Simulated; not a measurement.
# Run report: NbZn3, single-point calculation

System: NbZn3 (4 atoms in the cell).
Method: DFT, r2SCAN, plane waves, PAW, no spin polarisation.

The structure derives from an entry of the Crystallography Open Database.

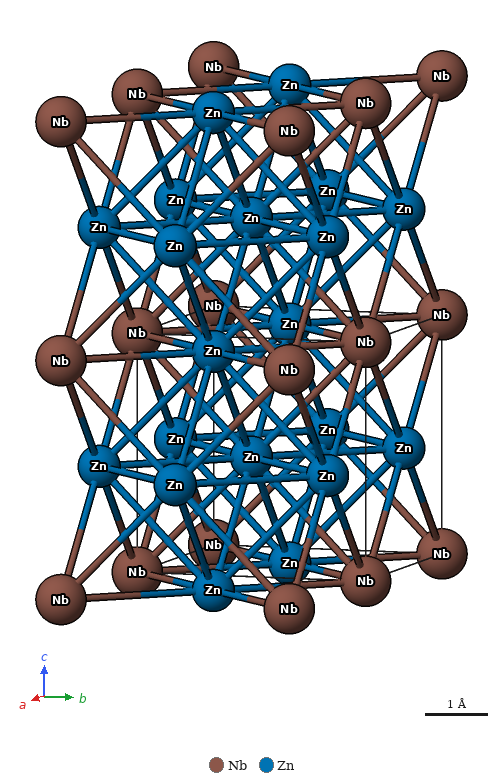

Fig. 1: The structure as given in the input (ball-and-stick view of the cell of the calculation, repeated 2 × 1 × 2, seen slightly off an axis). An atom can appear more than once, as a periodic image.

The input:
```yaml
crystal:
  lattice:
    - [3.9340003338, 0.0, 0.0]
    - [0.0, 3.9340003338, 0.0]
    - [0.0, 0.0, 3.9340003338]
  atoms:
    - { symbol: Nb, position: [0.0, 0.0, 0.0] }
    - { symbol: Zn, position: [0.0, 0.5, 0.5] }
    - { symbol: Zn, position: [0.5, 0.0, 0.5] }
    - { symbol: Zn, position: [0.5, 0.5, 0.0] }
basis:
  ecutwfc: 500
  ecutrho_ratio: 4
kpoints:
  mp_grid: { grid: [8, 8, 8] }
hamiltonian:
  xc: r2scan
scf:
  occupations: { method: tetrahedron_uncorrected }
output:
  forces: true
  stress: true
```

Run on 4 threads of AMD EPYC (Zen 5), 32 GiB of memory available, shared host.

Launched with:
```bash
dft run input.yaml --threads 4 --pin off --max-ram 9216MiB --backend cpu --events-out ev --progress --plain --runs-dir out
```

Output:
```
Engine: dft, x86_64-unknown-linux-gnu
Pseudopotentials: kind: paw
Pseudopotential: Nb, paw, valence charge 13, recommended cutoff 500 eV (meta_gga), Nb.paw
Pseudopotential: Zn, paw, valence charge 12, recommended cutoff 500 eV (meta_gga), Zn.paw
Functional definition: r2SCAN
  parameter k0 = 0.174
  parameter k1 = 0.065
  parameter a1 = 4.9479
  exchange = r2scan_x(k0 = k0, k1 = k1, a1 = a1)
  correlation = r2scan_c
Crystal: 4 atoms, lattice volume = 60.884 Å³
Basis set: ecut = 500 eV, 1551 PW (Γ), exchange–correlation on 120×120×120 points (64 copies of the dense FFT grid, shifted against one another)
Bands: 30, of which v1, the nominal top of the filled ones, is band 25 counted from 1 (24 counted from 0)
Symmetry: 48 space group operations
Space group: Pm-3m (ITA 221), of the structure as read, at distance tolerance 3.9e-5 Å
k-points: 35 of 512
Non-local potential: Nb, projectors of the file, l = 0: 3, l = 1: 2, l = 2: 2, l = 3: 1
Non-local potential: Zn, projectors of the file, l = 0: 2, l = 1: 2, l = 2: 3, l = 3: 1
PAW form: soft (Blöchl's): semilocal exchange-correlation on the pseudo side does not see the compensation charge
PAW frozen core: Nb, regenerated for the run's functional (the file was generated under x = pbe(κ = 0.804, μ = 0.2195149727645171), c = pbe(β = 0.06672455060314922))
PAW frozen core: Zn, regenerated for the run's functional (the file was generated under x = pbe(κ = 0.804, μ = 0.2195149727645171), c = pbe(β = 0.06672455060314922))
PAW one-centre angular grid: Nb, 590 points (default); XC on 160 Gauss nodes
PAW one-centre angular grid: Zn, 590 points (default); XC on 261 of its mesh's 2673 points in the sphere
Initial density: superposition of atomic densities (neutral atoms: chi_scale 0, normalization atom), corrected by the library's trained network
Initial wavefunctions: pseudopotential atomic-orbital guess
Functional: x = r2scan, c = r2scan; τ floored in thin density (d = 2e-4 eV/Å³)
SCF iter   1: F=—  HF=-14541.448160 eV  |F-HF|=—  |Δ(HF+E_count)|=         —  Δρ=2.23e-2  dr2=3.64e-1  dr2_τ=2.11e-2  ethr=1.77e-3  ⟨swp⟩=6.3  Hψ=4367  notcnv=0
preconditioner: auto → Kerker (q_TF=auto, 2.631 Å⁻¹)  [metal: no gap  n_scr=18 (ndim 8)  ℏωp=32.6 eV  f_vac=0.000]
SCF iter   2: F=—  HF=-14541.383234 eV  |F-HF|=—  |Δ(HF+E_count)|=   6.49e-2  Δρ=3.57e-3  dr2=9.14e-3  dr2_τ=6.63e-3  ethr=7.42e-4  ⟨swp⟩=2.2  Hψ=2209  notcnv=0  defer=28
SCF iter   3: F=—  HF=-14541.376603 eV  |F-HF|=—  |Δ(HF+E_count)|=   6.63e-3  Δρ=4.10e-3  dr2=9.21e-3  dr2_τ=3.30e-4  ethr=1.87e-5  ⟨swp⟩=2.8  Hψ=1959  notcnv=0  defer=28
SCF iter   4: F=—  HF=-14541.375378 eV  |F-HF|=—  |Δ(HF+E_count)|=   1.22e-3  Δρ=1.41e-3  dr2=1.25e-3  dr2_τ=2.95e-5  ethr=1.87e-5  ⟨swp⟩=2.5  Hψ=1750  notcnv=0  defer=28
SCF iter   5: F=—  HF=-14541.375416 eV  |F-HF|=—  |Δ(HF+E_count)|=   3.76e-5  Δρ=3.72e-4  dr2=5.08e-5  dr2_τ=5.12e-6  ethr=2.55e-6  ⟨swp⟩=2.0  Hψ=1857  notcnv=0  defer=28
SCF iter   6: F=—  HF=-14541.375489 eV  |F-HF|=—  |Δ(HF+E_count)|=   7.38e-5  Δρ=9.89e-5  dr2=7.57e-6  dr2_τ=1.42e-7  ethr=1.04e-7  ⟨swp⟩=2.0  Hψ=2041  notcnv=0  defer=28
SCF iter   7: F=—  HF=-14541.375491 eV  |F-HF|=—  |Δ(HF+E_count)|=   2.13e-6  Δρ=1.59e-5  dr2=1.13e-7  dr2_τ=4.41e-9  ethr=1.55e-8  ⟨swp⟩=2.1  Hψ=1666  notcnv=0  defer=28
SCF iter   8: F=-14541.375492 eV  HF=-14541.375492 eV  |F-HF|=9.44e-9  |Δ(HF+E_count)|=   7.73e-8  Δρ=4.59e-6  dr2=1.68e-8  dr2_τ=4.06e-10  ethr=2.04e-10  ⟨swp⟩=6.6  Hψ=4218  notcnv=0
SCF 1 converged in 8 iterations: F = -14541.375492 eV  dr2 = 1.68e-8
  greatest PAW one-centre occupation: 1.000 electrons in one spin orbital (limit 2), on the Nb atom at site 0 (counted from 0), in its partial waves of l = 0
SCF converged after 8 iterations
Free energy (F): -14541.375492 eV
Harris-Foulkes:  -14541.375492 eV  (|F-HF|=9.44e-9)
Internal energy: -14541.374791 eV  (E = F + TS)
E sigma→0 (E₀):  -14541.375492 eV
Entropy (-TS):   -0.000701 eV (-0.175 meV/atom)
Fermi energy:    13.060554 eV
--- Per-component energies (eV) ---
  E_band       = 91.175214
  E_kinetic    = 784.215093
  E_local      = -5185.654303  (includes V_loc(G=0)·N_el)
  E_nonlocal   = 1956.389982
  E_hartree    = 2112.649100
  E_xc         = -544.570477
  E_vxc        = -402.504066  (∫ρ·V_xc dr)
  E_paw        = -8623.871463  (= ΣΔE_a)
  E_vpaw       = -1311.109343  (= ΣTr[D̂ρ^β])
  E_aug_tail   = -0.000142  (compensation charges beyond the density's cutoff)
  E_vtau       = 24.543989  (kinetic-family band-sum trace: ∫τ·v_τ [+ j·A + Jᵃ·Aᵃ] dr)
  E_ewald      = -5039.792295
  E_core_change = -0.740287  (= ΣΔE_core)
  E_smearing   = -0.000701  (= −TS)
  E_closure    = -0.000000  (closes the sum)
  Σ components = -14541.375492   (vs F -14541.375492, Δ=0.00e0)
--- Forces (eV/Å), atoms counted from 1 ---
  atom   1  Nb    -0.00000000     0.00000000    -0.00000000
  atom   2  Zn     0.00000000    -0.00000000    -0.00000000
  atom   3  Zn     0.00000000    -0.00000000     0.00000000
  atom   4  Zn     0.00000000    -0.00000000    -0.00000000
  max |Σ_I F_I| component: 3.41e-29 eV/Å
--- Stress (GPa, compression-positive) ---
       -3.053065       0.000000       0.000000
        0.000000      -3.053065       0.000000
        0.000000       0.000000      -3.053065
  P = ⅓ Tr σ = -3.0531 GPa (-30.531 kbar)
--- Band table (eV; the first three rows and the last of 35) ---
  k-point 0: bands = ["-43.4130", "-18.7616", "-18.7616", "-18.7616", "3.4464", "5.2644", "5.3185", "5.3185", "5.3505", "5.3505", "5.3505", "6.0763", "6.0763", "6.0763", "6.3541", "6.3541", "6.5789", "6.6387", "6.6387", "6.6387", "11.7031", "11.7031", "13.4536", "13.4536", "13.4536", "14.6061", "14.6061", "14.6061", "19.3391", "20.1906"]
  k-point 1: bands = ["-43.4127", "-18.7696", "-18.7613", "-18.7613", "3.6250", "5.3007", "5.3549", "5.3723", "5.3727", "5.3872", "5.3872", "6.0569", "6.0890", "6.0890", "6.3304", "6.3556", "6.5554", "6.5771", "6.5771", "6.6387", "10.9889", "11.7345", "13.0758", "13.0758", "13.6416", "14.6038", "15.0732", "15.0732", "19.1995", "19.6295"]
  k-point 2: bands = ["-43.4119", "-18.7889", "-18.7605", "-18.7605", "4.1398", "5.3988", "5.4311", "5.4460", "5.4945", "5.4945", "5.5175", "6.0041", "6.1159", "6.1159", "6.2710", "6.3557", "6.4167", "6.4167", "6.4897", "6.6389", "9.5182", "11.8203", "12.5132", "12.5132", "14.0815", "14.5981", "15.9558", "15.9558", "17.9071", "19.6039"]
  k-point 34: bands = ["-43.4069", "-18.8005", "-18.8005", "-18.8005", "5.2127", "5.2127", "5.2127", "5.4026", "5.8768", "5.8768", "5.8768", "6.0673", "6.0673", "6.0673", "6.2059", "6.2059", "6.5766", "6.5766", "6.5766", "10.0797", "10.0797", "10.0797", "10.6173", "11.8748", "11.8748", "11.8748", "15.3859", "15.3859", "17.9220", "18.5326"]
```

Key numbers:

| quantity | value |
| --- | --- |
| outcome | converged |
| space group (tolerance 0.01 Å) | Pm-3m (221) |
| electrons treated | 49 |
| free energy | −14541.3755 eV |
| Fermi energy | 13.061 eV |
| pressure | −3.05 GPa |
| largest force (length of the vector) | under 0.001 eV/Å |
| wall time | 1.3 s (CPU time 4.1 s) |
| peak memory | 0.59 GiB |

Notes:

Settings chosen away from the usual ones: scf.occupations.width = null, scf.occupations.method = "tetrahedron_uncorrected".
